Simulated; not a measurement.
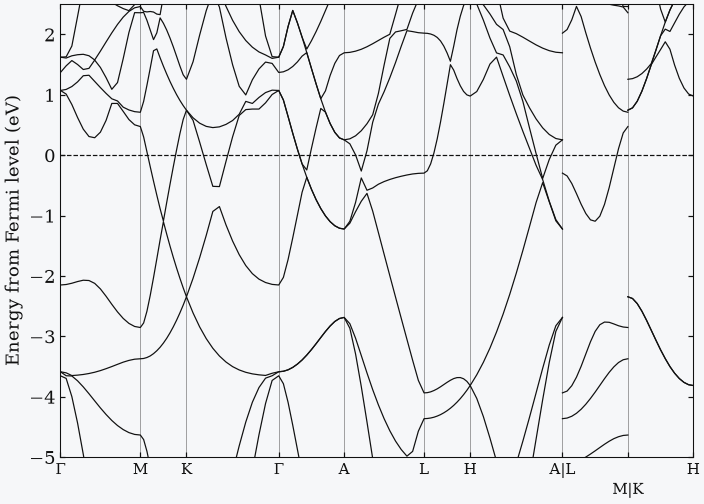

Band structure. Energies are counted from the Fermi level.

System: AlB2-type ScSi2, space group P6/mmm (No. 191), 3 atoms in the cell, volume scaled by a factor 0.96.

```
Sc Si
1.0
     3.61053    0.00000    0.00000
    -1.80527    3.12681    0.00000
     0.00000    0.00000    3.81770
Sc Si
1 2
Direct
  0.00000 0.00000 0.00000
  0.66667 0.33333 0.50000
  0.33333 0.66667 0.50000
```

Computed with an electronic-structure code: rPW86-PBE with D3(BJ) dispersion, PseudoDojo stringent (PBEsol files), collinear spin, ferromagnetic start that ends with little or no moment, no spin-orbit coupling, 8×8×7 k mesh, 1061 eV cutoff, Gaussian smearing of 0.05 eV.

Q: Does this material conduct, going by its bands?

A: A metal: 2 bands cross the Fermi level along this path.

Q: Which levels at A lie nearest to the Fermi level?

A: At A the nearest levels lie 1.22 eV below and 0.25 eV above the Fermi level.

The potentials were made for another functional. The cell is at 28 GPa in this functional.

Cost: a run of the rPW86-PBE+D3(BJ) band structure behind this (3 atoms in its input) needed 17 s of wall time on 2 threads of Arm Neoverse V2, with a peak memory of 0.62 GiB. The host was shared, so the time is rough. The program was a development build.
